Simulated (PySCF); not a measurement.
# H2O: field gradients at the nuclei

How much do the quadrupole couplings of H2O depend on the level of theory? Each job file holds the settings and the coordinates that a driver script hands to the program.

Program: PySCF 2.14.0, density-fitted response routines. Level of theory: the levels named in each step. These are calculated values, not measurements.

**Experimental background.**

The water molecule has been measured as vapour, isolated in solid neon, and enclosed singly in $\mathrm{C_{60}}$, where the cage alters its properties.

Infrared absorption of solid $\mathrm{H_2O@C_{60}}$ at 5 K puts the bending fundamental $\nu_2$ at $1569.2\ \mathrm{cm^{-1}}$ for ortho and $1571.0\ \mathrm{cm^{-1}}$ for para water, and the symmetric stretch $\nu_1$ at $3573.2$ and $3573.7\ \mathrm{cm^{-1}}$ respectively [2]. The antisymmetric stretch $\nu_3$, an average of two rovibrational lines, is $3659.6\ \mathrm{cm^{-1}}$ [2]. Combination bands lie at $5205.2$ ($\nu_2+\nu_3$), $6716.6$ ($2\nu_2+\nu_3$, 10 K) and $7065.8\ \mathrm{cm^{-1}}$ ($\nu_1+\nu_3$) [2]. The overtones $2\nu_2$, $3105.5\ \mathrm{cm^{-1}}$ at 10 K, and $2\nu_1$, $7027.0\ \mathrm{cm^{-1}}$, are estimates from para lines less their rotational energy [2]. Relative to free water, the cage lowers the bend and its overtone by 1.6% and the other frequencies by about 2.4% [2]. In solid neon at 6.5 K, a water band in the bending region appears at $1595.9\ \mathrm{cm^{-1}}$ [3]. Anharmonicity places the fundamentals of free water below its harmonic wavenumbers, by roughly $180\ \mathrm{cm^{-1}}$ for the stretches and $50\ \mathrm{cm^{-1}}$ for the bend, and the cage shift is additional.

The caged molecule also absorbs at $110\ \mathrm{cm^{-1}}$ through quantised motion of its centre of mass [2]. Fitted ground-state rotational constants, which absorb translation–rotation coupling, are $A=24.15\pm0.17$, $B=15.3\pm0.8$ and $C=8.48\pm0.07\ \mathrm{cm^{-1}}$ [2]. The dipole moment is $0.50\pm0.05$ D from infrared intensities, against $0.51\pm0.05$ D from earlier dielectric measurements [2]. Both are about a quarter of the free-molecule value, a reduction ascribed to the opposing dipole induced in the cage [2].

For $\mathrm{H_2{}^{17}O}$ vapour at 0.1–0.3 Pa, Lamb-dip spectroscopy gives $216698971.73\pm0.02$ MHz for the $1_{11}\leftarrow0_{00}$ line of the $(200)\leftarrow(000)$ overtone, with hyperfine structure removed [4]. This is a single rovibrational line, not the band origin. The $^{17}\mathrm{O}$ quadrupole coupling constants in the excited (200) state are $\chi_{aa}=-8.86\pm0.09$ and $\chi_{bb}=-1.86\pm0.14$ MHz, with $3\sigma$ uncertainties [4].

Electron impact gives an appearance energy of $12.6\pm0.5$ eV for $\mathrm{H_2O^+}$, measured on residual water from a copper carboxylate sample [5]. Emission from excited $\mathrm{H_2O^+}$ in high bending levels begins at $15.8\pm0.3$ eV, compared with an earlier $15.0\pm0.5$ eV [1]; these are not lowest ionisation energies.

Dissociation to $\mathrm{OH}(A\,^2\Sigma^+)$ has an emission threshold of $9.4\pm0.3$ eV, just above the thermochemical minimum, while an earlier measurement gave $9.0\pm0.3$ eV [1]. The two agree within their uncertainties. Balmer-$\alpha$ emission from the hydrogen fragment starts at $17.74\pm0.3$ eV, and emission from $\mathrm{OH^+}(A\,^3\Pi)$ at about $23.0\pm0.3$ eV [1]. The latter exceeds its thermochemical minimum by more than 1 eV, so it is better read as an onset of detectable emission than as a reaction energy.

Sources

[1] "Diagnostics of collisions between electrons and water molecules in near-ultraviolet and visible wavelengths" (2019, arXiv:1909.08878)
[2] "Infrared spectroscopy of endohedral water in C$_{60}$" (2021, arXiv:2102.06389)
[3] "Separate silicate and carbonaceous solids formed from mixed atomic and molecular species diffusing in neon ice" (2020, arXiv:2002.10728)
[4] "Hyperfine-Resolved Near-Infrared Spectra of H217O" (2021, doi:10.1021/acs.jpca.1c05681)
[5] "Electron interaction with copper(II) carboxylate compounds" (2018, doi:10.3762/bjnano.9.38)

The runs below aren't set against these values.

## 1. The system as given

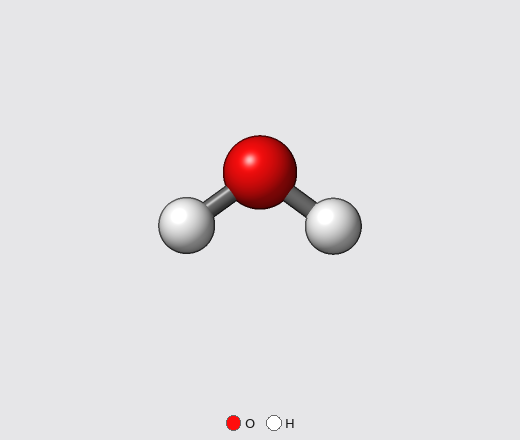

The starting structure, seen from a chosen angle (oxygen red, hydrogen white).

Coordinates:

```xyz
3

O     0.0018    0.0636   -0.0005
H    -0.7859   -0.4838   -0.0011
H     0.7579   -0.5265    0.0092
```

## 2. Geometry, PBE0-D3(BJ)/def2-TZVP

job.txt reads:

```
{"job": {"xc": "PBE0", "basis": "def2-TZVP", "d3": "d3bj", "grid": 2, "kind": "geom"}, "charge": 0, "multiplicity": 1}
O      0.001780     0.063650    -0.000510
H     -0.785930    -0.483790    -0.001130
H      0.757910    -0.526530     0.009200
```

Log:

```text
step   0  E = -76.37751586  max force = 0.004113
step   1  E = -76.37762257  max force = 0.001438
step   2  E = -76.37762491  max force = 0.000102
optimisation converged
```

Wall time 1.3 s (2 threads of Arm Neoverse V1, shared host).

It ended at:

```xyz
3

O     0.0021    0.0734   -0.0006
H    -0.7754   -0.4888   -0.0010
H     0.7470   -0.5312    0.0092
```

## 3. Field gradients, PBE0/pcJ-2

job.txt reads:

```
{"job": {"kind": "efgt", "xc": "PBE0", "basis": "pcJ-2"}, "charge": 0, "multiplicity": 1}
O      0.002123     0.073376    -0.000587
H     -0.775385    -0.488797    -0.001020
H      0.747022    -0.531249     0.009168
```

Log:

```text
coarse grid: 2328 points
cycle   1  E = -76.3119135458  dE = -7.033e-03  |g| = 6.622e-01  |ddm| = 8.200e-01
cycle   2  E = -76.2179709233  dE =  9.394e-02  |g| = 9.928e-01  |ddm| = 6.999e-01
cycle   3  E = -76.3893284399  dE = -1.714e-01  |g| = 2.794e-02  |ddm| = 4.203e-01
cycle   4  E = -76.3894542305  dE = -1.258e-04  |g| = 5.410e-03  |ddm| = 1.122e-02
cycle   5  E = -76.3894578502  dE = -3.620e-06  |g| = 5.697e-04  |ddm| = 2.246e-03
final grid: 33704 points
cycle   6  E = -76.3839851035  dE = -4.940e-05  |g| = 2.944e-03  |ddm| = 1.592e-02
cycle   7  E = -76.3839842295  dE =  8.741e-07  |g| = 3.441e-03  |ddm| = 2.238e-03
cycle   8  E = -76.3839860774  dE = -1.848e-06  |g| = 4.433e-04  |ddm| = 1.438e-03
cycle   9  E = -76.3839861090  dE = -3.159e-08  |g| = 2.144e-05  |ddm| = 1.585e-04
cycle  10  E = -76.3839861090  dE = -5.966e-11  |g| = 3.183e-06  |ddm| = 8.249e-06
converged SCF energy = -76.3839861090

Field-gradient tensors (au): xx yy zz xy xz yz
  0 O     1.56320    0.18175   -1.74496   -0.03844    0.02170   -0.01599
  1 H     0.24963    0.01319   -0.26282    0.31366    0.00075   -0.00023
  2 H     0.21393    0.04884   -0.26277   -0.32486    0.00574   -0.00465
```

Wall time 0.6 s (2 threads of Arm Neoverse V1, shared host).

## 4. Field gradients, PBE/def2-TZVPP

job.txt reads:

```
{"job": {"kind": "efgt", "xc": "PBE", "basis": "def2-TZVPP"}, "charge": 0, "multiplicity": 1}
O      0.002123     0.073376    -0.000587
H     -0.775385    -0.488797    -0.001020
H      0.747022    -0.531249     0.009168
```

Log:

```text
coarse grid: 2328 points
cycle   1  E = -76.2729068340  dE =  6.136e-02  |g| = 7.845e-01  |ddm| = 1.022e+00
cycle   2  E = -75.9298554453  dE =  3.431e-01  |g| = 1.551e+00  |ddm| = 1.228e+00
cycle   3  E = -76.3813300391  dE = -4.515e-01  |g| = 4.301e-02  |ddm| = 9.016e-01
cycle   4  E = -76.3817099822  dE = -3.799e-04  |g| = 8.875e-03  |ddm| = 2.825e-02
cycle   5  E = -76.3817224572  dE = -1.247e-05  |g| = 1.463e-03  |ddm| = 4.972e-03
cycle   6  E = -76.3817228776  dE = -4.205e-07  |g| = 7.172e-05  |ddm| = 9.480e-04
final grid: 33704 points
cycle   7  E = -76.3800966743  dE = -3.341e-05  |g| = 2.860e-03  |ddm| = 2.016e-02
cycle   8  E = -76.3800948028  dE =  1.871e-06  |g| = 4.284e-03  |ddm| = 3.207e-03
cycle   9  E = -76.3800977067  dE = -2.904e-06  |g| = 6.785e-04  |ddm| = 2.165e-03
cycle  10  E = -76.3800977864  dE = -7.974e-08  |g| = 2.925e-05  |ddm| = 2.951e-04
cycle  11  E = -76.3800977866  dE = -1.451e-10  |g| = 5.684e-06  |ddm| = 2.304e-05
converged SCF energy = -76.3800977866

Field-gradient tensors (au): xx yy zz xy xz yz
  0 O     1.56409    0.20657   -1.77066   -0.03777    0.02187   -0.01640
  1 H     0.25888    0.01262   -0.27149    0.32667    0.00076   -0.00021
  2 H     0.22170    0.04974   -0.27144   -0.33833    0.00595   -0.00481
```

It took 0.5 s on 2 threads of Arm Neoverse V1, shared host.

## 5. Field gradients, B3LYP/def2-TZVPP

job.txt reads:

```
{"job": {"kind": "efgt", "xc": "B3LYP", "basis": "def2-TZVPP"}, "charge": 0, "multiplicity": 1}
O      0.002123     0.073376    -0.000587
H     -0.775385    -0.488797    -0.001020
H      0.747022    -0.531249     0.009168
```

Log:

```text
coarse grid: 2328 points
cycle   1  E = -76.3771216396  dE =  1.726e-02  |g| = 7.182e-01  |ddm| = 1.016e+00
cycle   2  E = -76.2312265517  dE =  1.459e-01  |g| = 1.156e+00  |ddm| = 9.035e-01
cycle   3  E = -76.4677549987  dE = -2.365e-01  |g| = 2.894e-02  |ddm| = 5.778e-01
cycle   4  E = -76.4679085462  dE = -1.535e-04  |g| = 6.279e-03  |ddm| = 1.691e-02
cycle   5  E = -76.4679144651  dE = -5.919e-06  |g| = 8.433e-04  |ddm| = 3.144e-03
final grid: 33704 points
cycle   6  E = -76.4666943770  dE = -2.143e-05  |g| = 1.238e-03  |ddm| = 1.392e-02
cycle   7  E = -76.4666943697  dE =  7.358e-09  |g| = 1.151e-03  |ddm| = 8.590e-04
cycle   8  E = -76.4666945572  dE = -1.875e-07  |g| = 3.924e-04  |ddm| = 6.275e-04
cycle   9  E = -76.4666945820  dE = -2.483e-08  |g| = 3.024e-05  |ddm| = 1.846e-04
cycle  10  E = -76.4666945822  dE = -1.550e-10  |g| = 2.391e-06  |ddm| = 1.750e-05
converged SCF energy = -76.4666945822

Field-gradient tensors (au): xx yy zz xy xz yz
  0 O     1.60692    0.20223   -1.80915   -0.03908    0.02240   -0.01669
  1 H     0.25544    0.01297   -0.26841    0.32219    0.00075   -0.00022
  2 H     0.21877    0.04958   -0.26835   -0.33367    0.00588   -0.00476
```

Wall time 0.4 s (2 threads of Arm Neoverse V1, shared host).

## 6. Field gradients, CAM-B3LYP/def2-TZVPP

job.txt reads:

```
{"job": {"kind": "efgt", "xc": "CAM-B3LYP", "basis": "def2-TZVPP"}, "charge": 0, "multiplicity": 1}
O      0.002123     0.073376    -0.000587
H     -0.775385    -0.488797    -0.001020
H      0.747022    -0.531249     0.009168
```

Log:

```text
coarse grid: 2328 points
cycle   1  E = -76.3649789618  dE = -3.890e-02  |g| = 6.495e-01  |ddm| = 1.007e+00
cycle   2  E = -76.3296116807  dE =  3.537e-02  |g| = 8.183e-01  |ddm| = 6.643e-01
cycle   3  E = -76.4394417824  dE = -1.098e-01  |g| = 2.632e-02  |ddm| = 3.522e-01
cycle   4  E = -76.4395471790  dE = -1.054e-04  |g| = 4.111e-03  |ddm| = 1.056e-02
cycle   5  E = -76.4395503258  dE = -3.147e-06  |g| = 6.469e-04  |ddm| = 3.204e-03
final grid: 33704 points
cycle   6  E = -76.4386054258  dE = -1.716e-05  |g| = 1.562e-03  |ddm| = 1.209e-02
cycle   7  E = -76.4386054689  dE = -4.315e-08  |g| = 1.505e-03  |ddm| = 1.264e-03
cycle   8  E = -76.4386058092  dE = -3.402e-07  |g| = 2.302e-04  |ddm| = 6.712e-04
cycle   9  E = -76.4386058188  dE = -9.637e-09  |g| = 2.477e-05  |ddm| = 1.202e-04
cycle  10  E = -76.4386058190  dE = -1.586e-10  |g| = 3.250e-06  |ddm| = 2.173e-05
converged SCF energy = -76.4386058190

Field-gradient tensors (au): xx yy zz xy xz yz
  0 O     1.59890    0.18710   -1.78599   -0.03928    0.02220   -0.01638
  1 H     0.25582    0.01294   -0.26875    0.32323    0.00075   -0.00021
  2 H     0.21903    0.04967   -0.26870   -0.33472    0.00589   -0.00477
```

It took 0.4 s on 2 threads of Arm Neoverse V1, shared host.

## 7. Field gradients, HF/def2-TZVPP

job.txt reads:

```
{"job": {"kind": "efgt", "xc": "HF", "basis": "def2-TZVPP"}, "charge": 0, "multiplicity": 1}
O      0.002123     0.073376    -0.000587
H     -0.775385    -0.488797    -0.001020
H      0.747022    -0.531249     0.009168
```

Log:

```text
final grid: 33704 points
cycle   1  E = -76.0262956439  dE = -1.471e-01  |g| = 4.381e-01  |ddm| = 9.793e-01
cycle   2  E = -76.0523007519  dE = -2.601e-02  |g| = 2.531e-01  |ddm| = 3.335e-01
cycle   3  E = -76.0622008159  dE = -9.900e-03  |g| = 2.523e-02  |ddm| = 1.056e-01
cycle   4  E = -76.0623530298  dE = -1.522e-04  |g| = 5.812e-03  |ddm| = 1.739e-02
cycle   5  E = -76.0623675527  dE = -1.452e-05  |g| = 1.162e-03  |ddm| = 7.561e-03
cycle   6  E = -76.0623683556  dE = -8.030e-07  |g| = 2.074e-04  |ddm| = 1.752e-03
cycle   7  E = -76.0623683834  dE = -2.776e-08  |g| = 2.979e-05  |ddm| = 3.159e-04
cycle   8  E = -76.0623683839  dE = -4.621e-10  |g| = 2.667e-06  |ddm| = 5.273e-05
converged SCF energy = -76.0623683839

Field-gradient tensors (au): xx yy zz xy xz yz
  0 O     1.67511    0.17735   -1.85246   -0.04168    0.02315   -0.01686
  1 H     0.25351    0.01540   -0.26891    0.32143    0.00075   -0.00025
  2 H     0.21694    0.05191   -0.26885   -0.33267    0.00586   -0.00477
```

Wall time 0.1 s (2 threads of Arm Neoverse V1, shared host).

## 8. Comparison

Largest principal value Vzz, in atomic units:

| atom | PBE0/pcJ-2 | PBE/def2-TZVPP | B3LYP/def2-TZVPP | CAM-B3LYP/def2-TZVPP | HF/def2-TZVPP |
| --- | --- | --- | --- | --- | --- |
| O1 | -1.7452 | -1.7709 | -1.8094 | -1.7863 | -1.8528 |
| H2 | 0.4666 | 0.4849 | 0.4785 | 0.4797 | 0.4772 |
| H3 | 0.4666 | 0.4849 | 0.4785 | 0.4797 | 0.4773 |
| CPU time | 0.7 s | 0.7 s | 0.5 s | 0.5 s | 0.1 s |

Couplings eQVzz/h in MHz (234.9647 × Q in barn × Vzz), with Q = -0.02558 (17O), 0.00285783 (2H):

| nucleus | PBE0/pcJ-2 | PBE/def2-TZVPP | B3LYP/def2-TZVPP | CAM-B3LYP/def2-TZVPP | HF/def2-TZVPP |
| --- | --- | --- | --- | --- | --- |
| 17O (atom 1) | 10.490 | 10.644 | 10.875 | 10.736 | 11.136 |
| 2H (atom 2) | 0.313 | 0.326 | 0.321 | 0.322 | 0.320 |
| 2H (atom 3) | 0.313 | 0.326 | 0.321 | 0.322 | 0.320 |

## 9. What came out

```
                            quantity       value
coupling of 17O (atom 1), PBE0/pcJ-2  10.490 MHz
 coupling of 2H (atom 2), PBE0/pcJ-2   0.313 MHz
 coupling of 2H (atom 3), PBE0/pcJ-2   0.313 MHz
```

The largest coupling, that of 17O, runs from 10.490 (PBE0/pcJ-2) to 11.136 MHz (HF/def2-TZVPP). The gradients are non-relativistic, at the equilibrium geometry and in principal axes; measured couplings hold vibrational averaging and refer to the inertial axes. The def2 sets are stiff near the nuclei, which limits their accuracy.
